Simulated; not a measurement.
# Band structure of WSe₂

Two layers of WSe₂, with a = 3.299 Å in the plane. The bands below were taken from an r²SCAN calculation with spin–orbit coupling by the program (a plane-wave cutoff of 500 eV and 12 × 12 × 1 k-points). Dots are the computed points. Zero is the top of the valence band.

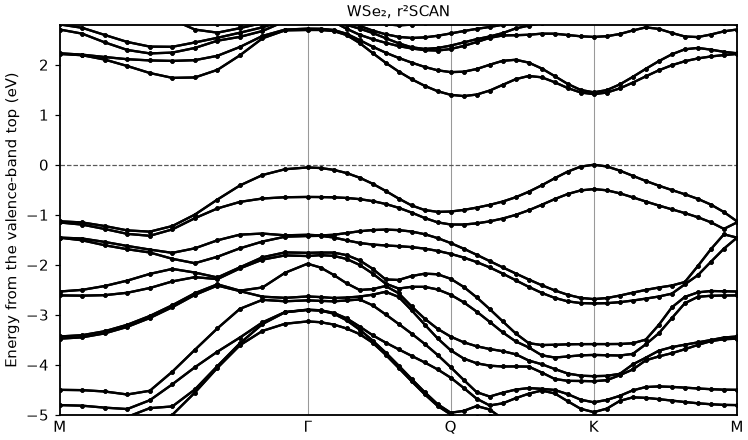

On the lines shown, the highest filled state is at K, the lowest empty one between Q and K (about 9 % of the way from Q). That makes an indirect gap of 1.37 eV. Vertical transitions start at 1.41 eV, at K.

```
point  highest filled (eV)  lowest empty (eV)  difference (eV)
    M                −1.13               2.21             3.35
    Γ                −0.05               2.69             2.75
    Q                −0.94               1.40             2.33
    K                 0.00               1.41             1.41
```

Cost of the run (SCF and bands, r2SCAN+D3(BJ), spin-orbit, WSe2, 6 atoms, k-mesh 12×12×1, cutoff 500 eV): 3.9 min of wall time on 4 threads of Arm Neoverse V2, shared host.
